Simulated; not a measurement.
SrGd₂Al₂O₇: molecular dynamics (part 1 of 7)

System: SrGd₂Al₂O₇ (disordered cell, 12 atoms in the cell).
Method: DFT PBE, scalar-relativistic, plane waves, PAW, spin-polarised.

The structure derives from a Materials Project entry. It belongs to a series of runs on one base structure; here: melt, thermostat set to 3794 K. Figures and captions count atoms from 1; the log counts them from 0 in places.

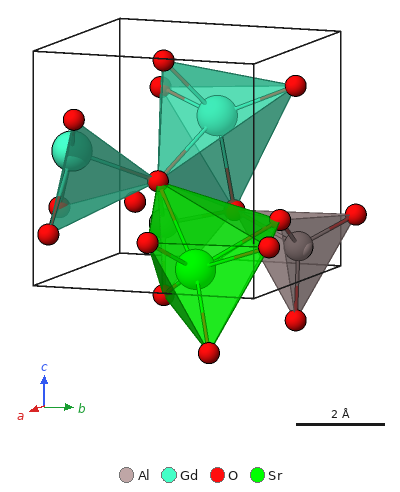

*The input geometry (polyhedral view of the cell of the calculation, seen slightly off an axis; polyhedra are completed across the faces of the cell). An atom can appear more than once, as a periodic image.*

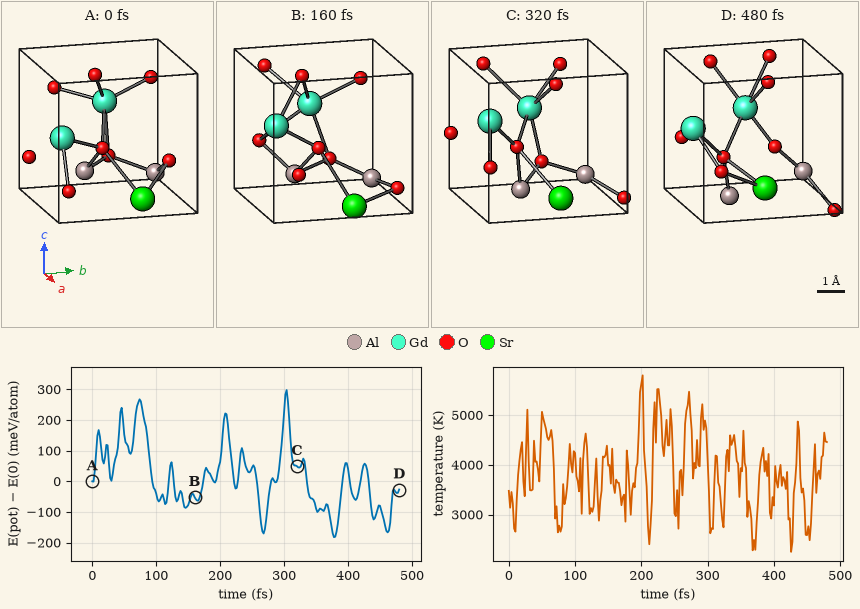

*Frames of the molecular dynamics (ball-and-stick, simulation cell, seen slightly off an axis) above the curves, on which the letters mark them.*

The trajectory kept here has 241 frames over 480 fs. The temperature starts at 3478 K, ranges from 2251 to 5800 K and averages 3781 K over the second half. The potential energy ends 26.5 meV/atom below its first value. With the common drift removed, the root-mean-square displacement is 1.11 Å, and O10 has moved furthest (2.10 Å).

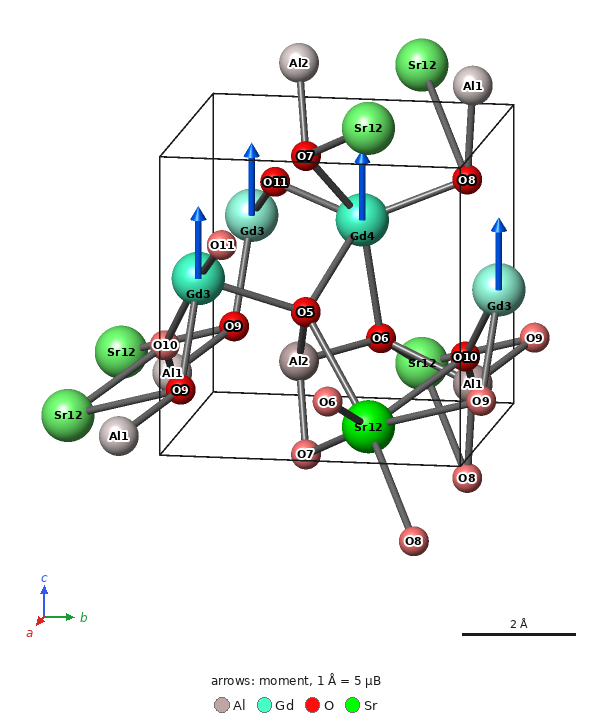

*Magnetic moments of the sites as blue arrows (ball-and-stick view of the cell of the calculation, seen slightly off an axis; neighbours outside the cell are drawn fainter; atoms are numbered from 1 in the order of the input); small moments hardly show. The run is collinear, so the axis drawn is arbitrary.*

Site moments: Gd3 (6.60 μB); Gd4 (6.47 μB). They are counted near the atoms and needn't add up to the moment of the cell.

The input that produced these results follows, with the program's output.

Input
```yaml
crystal:
  lattice:
    - [5.4261195629, 0.0, 0.0]
    - [0.0, 5.4261195629, 0.0]
    - [0.0, 0.0, 5.4261195629]
  atoms:
    - { symbol: Al, position: [0.2542485443, 0.90890441, 1.1146199286] }
    - { symbol: Al, position: [0.4017546932, 0.3570798574, 0.201484871] }
    - { symbol: Gd, position: [0.7758502096, 0.0883030671, 0.5479591752], spin: 7.47 }
    - { symbol: Gd, position: [0.2566609497, 0.5418365677, 0.6515070225], spin: 7.47 }
    - { symbol: O, position: [0.6295355199, 0.4196660198, 0.416971645] }
    - { symbol: O, position: [0.1835208363, 0.5909965608, 0.2409781032] }
    - { symbol: O, position: [0.5129004195, 0.3998689994, 0.9141741059] }
    - { symbol: O, position: [0.2260058935, 0.8854556086, 0.792807816] }
    - { symbol: O, position: [0.0032256938, 0.0702498343, 0.2228345664] }
    - { symbol: O, position: [0.5232763427, 0.9315380801, 0.2646688823] }
    - { symbol: O, position: [0.1011649289, 0.2241174353, 0.7339860381] }
    - { symbol: Sr, position: [0.8066241352, 0.6598981019, 0.0791937949] }
basis:
  ecutwfc: 420
kpoints:
  mp_grid: { grid: [1, 1, 1] }
hamiltonian:
  xc: pbe
scf:
  occupations: { method: gaussian, width: 0.1 }
  lower_state_search: "off"
  convergence: { dr2_threshold: 1.0e-06 }
output:
  forces: true
  stress: true
  eigenvalues: true
  populations: true
magnetization:
  spin_polarized: true
md:
  timestep: 2.0
  n_steps: 240
  ensemble: nvt_langevin
  friction: 0.04
  temperature: 3794
  initial_velocities: maxwell_boltzmann
  seed: 166391
```

Run as:
```bash
dft run input.yaml --threads 8 --pin off --max-ram 14336MiB --backend cpu --events-out ev --progress --plain --runs-dir out
```

The program's output
```
Warning: md: disabling space-group detection — thermal motion breaks the input geometry's symmetry, so no spatial operation reduces the k-mesh or symmetrises the density; time reversal is kept, so that k and −k are solved as one point where they differ and the mesh holds both, and exact exchange and, on two spinor components, a DFT+U term hold to it where the run has them: on two components no moment then forms, and a state that bears one, which a typed moment (crystal.atoms[].spin; refused beside efield: under a hybrid functional) reaches, can lie lower, under hf by electronvolts; crystal.symmetry.detect: false (a key that needs symmetry detection or time reversal refuses this as the deck is read) with time_reversal: false beside it drops time reversal too
Warning: scf.convergence.dr2_threshold = 1e-6 eV is looser than this run's default, which is 1e-7 eV or tighter. The error in the forces grows as the threshold's square root, so leave the key out unless less accurate forces are enough
Warning: output.stress: scf.convergence.dr2_threshold = 1e-6 eV is looser than the 1.2e-9 eV advised for a printed stress (1e-10 eV for each atom of the cell: 12). What an SCF threshold leaves in a stress goes as its square root, and in the free energy as the threshold itself, and one threshold admits the most on a small cell: of the crystals measured, under no hybrid functional and no lock of the moments, on runs that ended without the residual-converged pass, on stresses that held no estimate of that error, the worst erred by over 100 MPa in a component at 1e-7 eV an atom and by under 5 at 1e-10. Set scf.convergence.dr2_threshold to 1.2e-9 eV or tighter. The threshold is an SCF's pass mark: one that does not reach it within its budget of iterations ends unconverged, or closes short of it on a stop that the run arms, and scf.convergence.dr2_threshold's page says what that costs each kind of run
Gd: projections on atomic orbitals take those of the free atom [Kr 4d10] 4f7 5s2 5p6 5d1 6s2, of charge +0.00 (hamiltonian.pseudopotentials.projection_atoms); the dataset's partial waves leave at most 2.5e-4 of an orbital's norm unspanned inside its sphere
Engine: dft, aarch64-unknown-linux-gnu
Pseudopotentials: kind: paw
Pseudopotential: Al, paw, valence charge 3, recommended cutoff 420 eV (normal), Al.paw
Pseudopotential: Gd, paw, valence charge 18, recommended cutoff 420 eV (normal), Gd.paw
Pseudopotential: O, paw, valence charge 6, recommended cutoff 420 eV (normal), O.paw
Pseudopotential: Sr, paw, valence charge 10, recommended cutoff 420 eV (normal), Sr.paw
Functional definition: PBE
  parameter kappa = 0.804
  parameter beta = 0.06672455060314922
  exchange = pbe_x(kappa = kappa, mu = beta*pi^2/3)
  correlation = pbe_c(beta = beta)
Crystal: 12 atoms, lattice volume = 159.760 Å³
Basis set: ecut = 420 eV, 3119 PW (Γ), exchange–correlation on 80×80×80 points (8 copies of the dense FFT grid, shifted against one another)
Bands: 67, of which v1, the nominal top of the filled ones, is band 47 counted from 1 (46 counted from 0)
Symmetry: 1 space group operations
k-points: 1
Non-local potential: Al, projectors of the file, l = 0: 2, l = 1: 2, l = 2: 1
Non-local potential: Gd, projectors of the file, l = 0: 3, l = 1: 2, l = 2: 2, l = 3: 3
Non-local potential: O, projectors of the file, l = 0: 2, l = 1: 2, l = 2: 1
Non-local potential: Sr, projectors of the file, l = 0: 3, l = 1: 2, l = 2: 2
PAW form: soft (Blöchl's): semilocal exchange-correlation on the pseudo side does not see the compensation charge
PAW one-centre angular grid: Al, 110 points (default); XC on 64 Gauss nodes
PAW one-centre angular grid: Gd, 590 points (default); XC on 64 Gauss nodes
PAW one-centre angular grid: O, 110 points (default); XC on 64 Gauss nodes
PAW one-centre angular grid: Sr, 110 points (default); XC on 64 Gauss nodes
Initial density: superposition of atomic densities (chi_scale 0.1, normalization cell, long waves kept (reshape's long-wave potential 0.08 eV rms))
Starting moments: Σ|m| = 14.94 μB on 2 of 12 sites
Initial wavefunctions: pseudopotential atomic-orbital guess
Functional: x = pbe(κ = 0.804, μ = 0.2195149727645171), c = pbe(β = 0.06672455060314922)
SCF iter   1: F=—  HF=-27279.242558 eV  |F-HF|=—  |Δ(HF+E_count)|=         —  Δρ=4.30e-1 (↑1.93e-1 ↓4.30e-1)  dr2=7.47e2  dr2_m=3.08e1  M=4.246 μB ∫|m|=4.440 μB  β_m=0.03  ethr=3.10e-3  ⟨swp⟩=7.5  Hψ=609  notcnv=0
Mixer restart at iter 1: flushing history
preconditioner: auto → Kerker (q_TF=auto, 2.497 Å⁻¹)  [metal: Δε(μ)=0.094 eV  Ē_g=12.492 eV  σ=0.100 eV  W_gap=0.49  n_scr=32 (ndim 8)  ℏωp=27.6 eV  f_vac=0.000  D(μ)=17.40/eV (n_scr^D=250)]
spin=Collinear: Kerker preconditioning applied to the charge; magnetization (m = ρ↑ − ρ↓) channel mixes plain (no charge-response kernel on spin).
SCF iter   2: F=—  HF=-27266.334608 eV  |F-HF|=—  |Δ(HF+E_count)|=    1.29e1  Δρ=1.59e-1 (↑1.59e-1 ↓1.11e-1)  dr2=6.98e1  dr2_m=1.73e1  M=12.000 μB ∫|m|=12.191 μB  β_m=0.09  ethr=3.10e-3  ⟨swp⟩=4.0  Hψ=235  notcnv=0  defer=25
Mixer restart at iter 2: flushing history
preconditioner: auto → Resta (q_TF=auto, 2.497 Å⁻¹)  ε∞=5.9  [insulator: Δε(μ)=0.149 eV  Ē_g=12.412 eV  σ=0.100 eV  W_gap=0.54  n_scr=32 (ndim 8)  ℏωp=27.6 eV  f_vac=0.000  D(μ)=18.60/eV (n_scr^D=250)  ε∞_Penn≈5.9]
spin=Collinear: Resta preconditioning applied to the charge; magnetization (m = ρ↑ − ρ↓) channel mixes plain (no charge-response kernel on spin).
SCF iter   3: F=—  HF=-27264.606475 eV  |F-HF|=—  |Δ(HF+E_count)|=    1.73e0  Δρ=1.52e-1 (↑1.36e-1 ↓1.52e-1)  dr2=1.18e1  dr2_m=2.88e1  M=13.995 μB ∫|m|=14.134 μB  β_m=0.27  ethr=3.10e-3  ⟨swp⟩=3.5  Hψ=266  notcnv=0  defer=19
Mixer restart at iter 3: flushing history
SCF iter   4: F=—  HF=-27263.850367 eV  |F-HF|=—  |Δ(HF+E_count)|=   7.56e-1  Δρ=1.17e-1 (↑1.04e-1 ↓1.17e-1)  dr2=1.00e1  dr2_m=1.65e1  M=14.000 μB ∫|m|=14.097 μB  β_m=0.54  ethr=3.10e-3  ⟨swp⟩=2.0  Hψ=270  notcnv=0  defer=19
Mixer restart at iter 4: flushing history
SCF iter   5: F=—  HF=-27261.878337 eV  |F-HF|=—  |Δ(HF+E_count)|=    1.97e0  Δρ=6.41e-2 (↑5.61e-2 ↓6.41e-2)  dr2=7.62e0  dr2_m=4.31e0  M=14.000 μB ∫|m|=14.049 μB  β_m=0.93  ethr=3.10e-3  ⟨swp⟩=2.0  Hψ=230  notcnv=0  defer=19
Mixer restart at iter 5: flushing history
SCF iter   6: F=—  HF=-27260.813364 eV  |F-HF|=—  |Δ(HF+E_count)|=    1.06e0  Δρ=2.28e-2 (↑2.25e-2 ↓2.28e-2)  dr2=4.46e0  dr2_m=1.49e-1  M=14.000 μB ∫|m|=14.025 μB  β_m=0.30  ethr=3.10e-3  ⟨swp⟩=2.5  Hψ=247  notcnv=0  defer=20
Mixer restart at iter 6: flushing history
spin-set hold released at iteration 6 (site moments contracting): the magnetisation degrees of freedom join the quasi-Newton model from the next iteration; the mixer history was flushed
SCF iter   7: F=—  HF=-27263.337250 eV  |F-HF|=—  |Δ(HF+E_count)|=    2.52e0  Δρ=1.87e-2 (↑1.68e-2 ↓1.87e-2)  dr2=2.48e0  dr2_m=1.05e-1  M=14.000 μB ∫|m|=14.033 μB  β_m=0.65  ethr=3.10e-3  ⟨swp⟩=2.0  Hψ=197  notcnv=0  defer=20
SCF iter   8: F=—  HF=-27265.750474 eV  |F-HF|=—  |Δ(HF+E_count)|=    2.41e0  Δρ=5.53e-3 (↑5.53e-3 ↓4.18e-3)  dr2=1.22e-1  dr2_m=1.78e-3  M=14.000 μB ∫|m|=14.057 μB  β_m=0.76  ethr=2.64e-3  ⟨swp⟩=4.0  Hψ=331  notcnv=0  defer=18
SCF iter   9: F=—  HF=-27265.808043 eV  |F-HF|=—  |Δ(HF+E_count)|=   5.76e-2  Δρ=7.69e-3 (↑6.29e-3 ↓7.69e-3)  dr2=3.41e-1  dr2_m=1.34e-3  M=14.000 μB ∫|m|=14.063 μB  β_m=0.76  ethr=1.30e-4  ⟨swp⟩=2.0  Hψ=238  notcnv=0  defer=18
SCF iter  10: F=—  HF=-27265.758866 eV  |F-HF|=—  |Δ(HF+E_count)|=   4.92e-2  Δρ=1.18e-3 (↑1.08e-3 ↓1.18e-3)  dr2=9.60e-3  dr2_m=2.39e-4  M=14.000 μB ∫|m|=14.059 μB  β_m=0.84  ethr=1.30e-4  ⟨swp⟩=2.0  Hψ=217  notcnv=0  defer=18
SCF iter  11: F=—  HF=-27265.762811 eV  |F-HF|=—  |Δ(HF+E_count)|=   3.95e-3  Δρ=7.21e-4 (↑6.87e-4 ↓7.21e-4)  dr2=3.02e-3  dr2_m=5.48e-5  M=14.000 μB ∫|m|=14.064 μB  β_m=0.80  ethr=1.02e-5  ⟨swp⟩=2.0  Hψ=210  notcnv=0  defer=18
SCF iter  12: F=—  HF=-27265.762940 eV  |F-HF|=—  |Δ(HF+E_count)|=   1.29e-4  Δρ=4.23e-4 (↑4.05e-4 ↓4.23e-4)  dr2=1.08e-3  dr2_m=1.98e-5  M=14.000 μB ∫|m|=14.064 μB  β_m=0.82  ethr=3.21e-6  ⟨swp⟩=2.0  Hψ=224  notcnv=0  defer=18
SCF iter  13: F=—  HF=-27265.763054 eV  |F-HF|=—  |Δ(HF+E_count)|=   1.13e-4  Δρ=2.00e-4 (↑2.00e-4 ↓1.49e-4)  dr2=1.56e-4  dr2_m=9.66e-6  M=14.000 μB ∫|m|=14.067 μB  β_m=0.79  ethr=1.15e-6  ⟨swp⟩=2.5  Hψ=207  notcnv=0  defer=18
SCF iter  14: F=—  HF=-27265.762967 eV  |F-HF|=—  |Δ(HF+E_count)|=   8.72e-5  Δρ=9.27e-5 (↑6.74e-5 ↓9.27e-5)  dr2=3.36e-5  dr2_m=2.68e-6  M=14.000 μB ∫|m|=14.069 μB  β_m=0.68  ethr=1.66e-7  ⟨swp⟩=2.0  Hψ=197  notcnv=0  defer=18
SCF iter  15: F=—  HF=-27265.762966 eV  |F-HF|=—  |Δ(HF+E_count)|=   2.30e-7  Δρ=4.67e-5 (↑4.30e-5 ↓4.67e-5)  dr2=4.62e-6  dr2_m=2.08e-6  M=14.000 μB ∫|m|=14.069 μB  β_m=0.84  ethr=3.57e-8  ⟨swp⟩=2.0  Hψ=210  notcnv=0  defer=18
SCF iter  16: F=—  HF=-27265.762973 eV  |F-HF|=—  |Δ(HF+E_count)|=   7.00e-6  Δρ=3.89e-5 (↑3.80e-5 ↓3.89e-5)  dr2=5.38e-6  dr2_m=7.33e-7  M=14.000 μB ∫|m|=14.070 μB  β_m=0.71  ethr=4.91e-9  ⟨swp⟩=2.0  Hψ=210  notcnv=0  defer=18
SCF iter  17: F=-27265.762973 eV  HF=-27265.762973 eV  |F-HF|=3.33e-7  |Δ(HF+E_count)|=   3.81e-7  Δρ=2.15e-5 (↑2.15e-5 ↓1.23e-5)  dr2=7.07e-7  dr2_m=3.14e-7  M=14.000 μB ∫|m|=14.071 μB  ethr=1.06e-9  ⟨swp⟩=13.5  Hψ=851  notcnv=0
SCF 1 converged in 17 iterations: F = -27265.762973 eV  dr2 = 7.07e-7
  greatest PAW one-centre occupation: 1.000 electrons in one spin orbital (limit 2), on the Gd atom at site 3 (counted from 0), in its partial waves of l = 0
md step     0: t =     0.00 fs  T =  3477.8 K  F+E_penalty+E_count = -27265.76297262 eV  E_kin = 5.394537 eV  P_inst = 26.3135 GPa  (17 SCF iters)
Initial density: handed on by an earlier stage of this run
Starting moments: Σ|m| = 14.94 μB on 2 of 12 sites; this step starts from the density that it was given
Initial wavefunctions: those handed on with the density
iter 1 solved again at ethr=6.63e-5 eV; its pass at ethr=3.10e-3 eV (dr2=6.24e-2 eV) is discarded
SCF iter   1: F=—  HF=-27265.779397 eV  |F-HF|=—  |Δ(HF+E_count)|=         —  Δρ=5.13e-3 (↑4.95e-3 ↓5.13e-3)  dr2=6.38e-2  dr2_m=1.57e-2  M=14.000 μB ∫|m|=14.064 μB  β_m=0.30  ethr=6.63e-5  ⟨swp⟩=2.0  Hψ=606  notcnv=0
preconditioner: auto → Resta (q_TF=auto, 2.497 Å⁻¹)  ε∞=5.4  [insulator: Δε(μ)=0.870 eV  Ē_g=13.091 eV  σ=0.100 eV  W_gap=1.00  n_scr=32 (ndim 8)  ℏωp=27.6 eV  f_vac=0.044  D(μ)=0.00/eV (n_scr^D=0)  ε∞_Penn≈5.4]
spin=Collinear: Resta preconditioning applied to the charge; magnetization (m = ρ↑ − ρ↓) channel mixes plain (no charge-response kernel on spin).
SCF iter   2: F=—  HF=-27265.774018 eV  |F-HF|=—  |Δ(HF+E_count)|=   5.38e-3  Δρ=3.56e-3 (↑3.39e-3 ↓3.56e-3)  dr2=2.69e-2  dr2_m=8.21e-3  M=14.000 μB ∫|m|=14.064 μB  β_m=0.56  ethr=6.63e-5  ⟨swp⟩=1.0  Hψ=134  notcnv=0
SCF iter   3: F=—  HF=-27265.773298 eV  |F-HF|=—  |Δ(HF+E_count)|=   7.20e-4  Δρ=1.32e-3 (↑1.32e-3 ↓1.28e-3)  dr2=8.85e-3  dr2_m=4.67e-4  M=14.000 μB ∫|m|=14.063 μB  β_m=0.53  ethr=2.86e-5  ⟨swp⟩=2.0  Hψ=234  notcnv=0
SCF iter   4: F=—  HF=-27265.772237 eV  |F-HF|=—  |Δ(HF+E_count)|=   1.06e-3  Δρ=4.63e-4 (↑3.45e-4 ↓4.63e-4)  dr2=8.86e-4  dr2_m=1.70e-5  M=14.000 μB ∫|m|=14.061 μB  β_m=0.50  ethr=9.41e-6  ⟨swp⟩=2.0  Hψ=200  notcnv=0
SCF iter   5: F=—  HF=-27265.772163 eV  |F-HF|=—  |Δ(HF+E_count)|=   7.46e-5  Δρ=1.82e-4 (↑1.82e-4 ↓1.72e-4)  dr2=1.29e-4  dr2_m=8.82e-6  M=14.000 μB ∫|m|=14.061 μB  β_m=0.69  ethr=9.43e-7  ⟨swp⟩=2.5  Hψ=196  notcnv=0
SCF iter   6: F=—  HF=-27265.772202 eV  |F-HF|=—  |Δ(HF+E_count)|=   3.95e-5  Δρ=9.24e-5 (↑9.24e-5 ↓8.96e-5)  dr2=4.25e-5  dr2_m=2.45e-6  M=14.000 μB ∫|m|=14.060 μB  β_m=0.59  ethr=1.37e-7  ⟨swp⟩=2.0  Hψ=202  notcnv=0
SCF iter   7: F=—  HF=-27265.772198 eV  |F-HF|=—  |Δ(HF+E_count)|=   4.40e-6  Δρ=3.41e-5 (↑3.41e-5 ↓3.09e-5)  dr2=3.99e-6  dr2_m=8.65e-7  M=14.000 μB ∫|m|=14.060 μB  β_m=0.74  ethr=4.52e-8  ⟨swp⟩=2.0  Hψ=202  notcnv=0
SCF iter   8: F=—  HF=-27265.772201 eV  |F-HF|=—  |Δ(HF+E_count)|=   2.74e-6  Δρ=2.58e-5 (↑2.58e-5 ↓2.10e-5)  dr2=2.34e-6  dr2_m=2.28e-7  M=14.000 μB ∫|m|=14.059 μB  β_m=0.63  ethr=1.06e-9  ⟨swp⟩=8.0  Hψ=607  notcnv=0
SCF iter   9: F=-27265.772200 eV  HF=-27265.772200 eV  |F-HF|=6.12e-8  |Δ(HF+E_count)|=   2.02e-7  Δρ=8.69e-6 (↑8.69e-6 ↓7.70e-6)  dr2=1.30e-7  dr2_m=6.70e-8  M=14.000 μB ∫|m|=14.059 μB  ethr=1.06e-9  ⟨swp⟩=3.5  Hψ=525  notcnv=0
SCF 2 converged in 9 iterations: F = -27265.772200 eV  dr2 = 1.30e-7
[... from here on the iterations of each SCF are left out, up to the last one ...]
md step     1: t =     2.00 fs  T =  3138.9 K  F+E_penalty+E_count = -27265.77220041 eV  E_kin = 4.868734 eV  P_inst = 26.6725 GPa  (9 SCF iters)
[... from here on the SCF iterations and repeated set-up lines of each step are left out, up to the last step ...]
SCF 3 converged in 9 iterations: F = -27265.336925 eV  dr2 = 1.55e-7
md step     2: t =     4.00 fs  T =  3454.9 K  F+E_penalty+E_count = -27265.33692491 eV  E_kin = 5.358889 eV  P_inst = 29.0009 GPa  (9 SCF iters)
SCF 4 converged in 8 iterations: F = -27264.631343 eV  dr2 = 6.35e-7
md step     3: t =     6.00 fs  T =  3227.5 K  F+E_penalty+E_count = -27264.63134266 eV  E_kin = 5.006228 eV  P_inst = 31.3166 GPa  (8 SCF iters)
SCF 5 converged in 8 iterations: F = -27263.978434 eV  dr2 = 3.73e-7
md step     4: t =     8.00 fs  T =  2720.9 K  F+E_penalty+E_count = -27263.97843382 eV  E_kin = 4.220386 eV  P_inst = 32.7605 GPa  (8 SCF iters)
SCF 6 converged in 8 iterations: F = -27263.755538 eV  dr2 = 5.79e-7
```

Cost: a run of the PBE dynamics calculation behind this (12 atoms in its input) took 8.2 min of wall time on 8 threads of AMD EPYC 7R43 (Zen 3), with a peak memory of 0.5 GiB. The host was shared with other jobs. The program was a development build.
